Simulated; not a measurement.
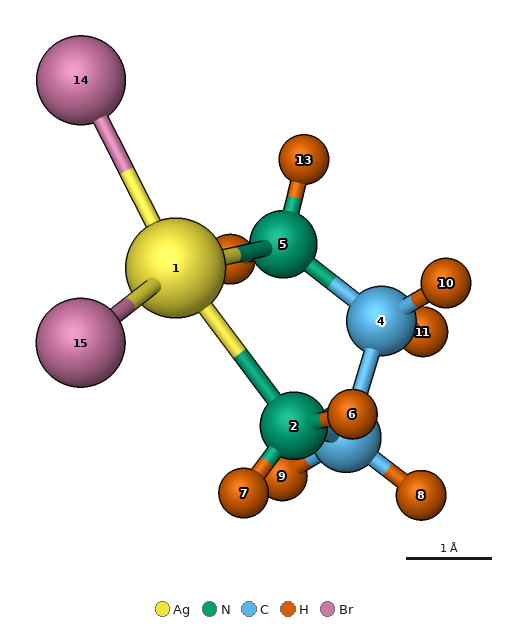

Figure 1. The structure (ball-and-stick view, seen at a tilt; atoms are numbered from 1 in the order of the input). Sticks mark near contacts. Bond lengths as drawn: Ag–Br 2.51 Å, Ag–N 2.32 Å, C–C 1.53 Å, C–H 1.11 Å, C–N 1.47 Å and H–N 1.03 Å.

**C2H8AgBr2N2 (charge +1): single-point calculation**

- system: C2H8AgBr2N2 (Ag(en)Br2), charge +1, multiplicity 3
- method: UKS PBE-D4/def2-TZVP

The geometry comes from this level: PBE-D4/def2-SVP.

**Input**
```yaml
crystal:
  periodic: [false, false, false]
  atoms:
    - {symbol: Ag, position_ang: [-1.294933, -1.312641, 0.004663]}
    - {symbol: N, position_ang: [1.008685, -1.015223, 0.058965]}
    - {symbol: C, position_ang: [1.339097, 0.363316, -0.320470]}
    - {symbol: C, position_ang: [0.344978, 1.344204, 0.315268]}
    - {symbol: N, position_ang: [-1.029002, 0.994020, -0.062837]}
    - {symbol: H, position_ang: [1.316191, -1.254867, 1.010452]}
    - {symbol: H, position_ang: [1.394515, -1.731679, -0.568042]}
    - {symbol: H, position_ang: [2.376473, 0.659110, -0.043772]}
    - {symbol: H, position_ang: [1.270344, 0.436984, -1.426376]}
    - {symbol: H, position_ang: [0.420354, 1.277411, 1.421185]}
    - {symbol: H, position_ang: [0.626011, 2.385392, 0.037418]}
    - {symbol: H, position_ang: [-1.272550, 1.294852, -1.015472]}
    - {symbol: H, position_ang: [-1.750723, 1.372178, 0.562870]}
    - {symbol: Br, position_ang: [-3.788846, -1.010535, 0.057303]}
    - {symbol: Br, position_ang: [-0.960605, -3.802552, -0.031165]}
basis:
  gaussian: {orbitals: def2-TZVP, initial_orbitals: start.molden}
total_charge: 1
magnetization: {spin_polarized: true, initial_magnetization: 2}
hamiltonian: {xc: pbe, dispersion: d4}
scf: {omitted_lower_state_checks: [starts]}
output: {orbitals: {seedname: orbitals}}
```

Hardware: 6 threads of Intel Xeon @ 2.70GHz, 180 GiB of memory available, shared host.

Run as:
```bash
dft run in.yaml --threads 6 --pin off --events-out ev --progress --plain --max-ram 7833MiB
```

**Log**
```
Functional definition: PBE
  name "PBE"
  cite "Perdew, Burke & Ernzerhof, Phys. Rev. Lett. 77, 3865 (1996) doi:10.1103/PhysRevLett.77.3865"
  parent pbe
  parameter kappa = 0.804
  parameter beta = 0.06672455060314922
  exchange = pbe_x(kappa = kappa, mu = beta*pi^2/3)
  correlation = pbe_c(beta = beta)
these checks for a lower state are left out or cut short: starts
2127 factors; their error is unknown
mean field evaluation 1: about -149245.9665 eV, gradient 1.0e1 eV
mean field evaluation 2: about -149246.1776 eV, gradient 3.0e-1 eV
mean field evaluation 4: about -149246.1065 eV, gradient 8.6e-2 eV
mean field evaluation 8: about -149246.1127 eV, gradient 3.1e-2 eV
mean field evaluation 16: about -149246.1127 eV, gradient 3.0e-5 eV
mean field -149246.11272122 eV, -5484.6934798563 hartree, gradient 2.4e-6 eV, S^2 2.003020; 0 other end points of the search recorded, 0 dependent functions left out
reference -149246.11277188 eV, -5484.6934817180 hartree; 62, 60 occupied and 246, 248 virtual orbitals, 2127 factors
Total energy: -149246.56330770 eV, -5484.7100386040 hartree
Checks for a lower state left out: starts
```

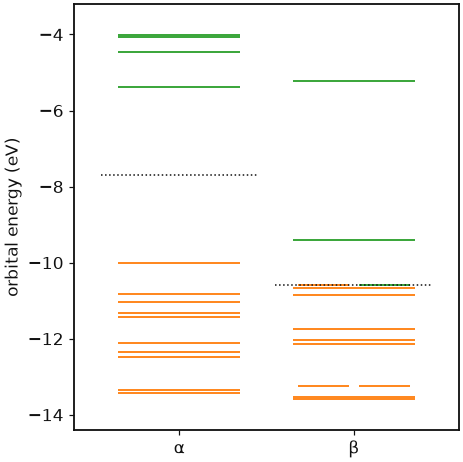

Figure 2. Orbital energies near the frontier for α and β spins; the dotted line parts filled from empty levels, and levels within 0.02 eV of each other stand side by side. α: highest filled −10.01 eV, lowest empty −5.38 eV, 4.63 eV apart; β: highest filled −10.60 eV, lowest empty −10.59 eV, 0.01 eV apart.

**Summary**

| quantity | value |
| --- | --- |
| outcome | converged |
| total energy | −149246.5633 eV |
| mean-field energy | −149246.1128 eV |
| dispersion energy | −0.4505 eV |
| ⟨S²⟩ | 2.003 |
| SCF solution under orbital rotations | stable |
| HOMO (either spin) | −10.01 eV |
| LUMO (either spin) | −10.59 eV |
| wall time | 24 s (CPU time 2.1 min) |
| peak memory | 1.5 GiB |
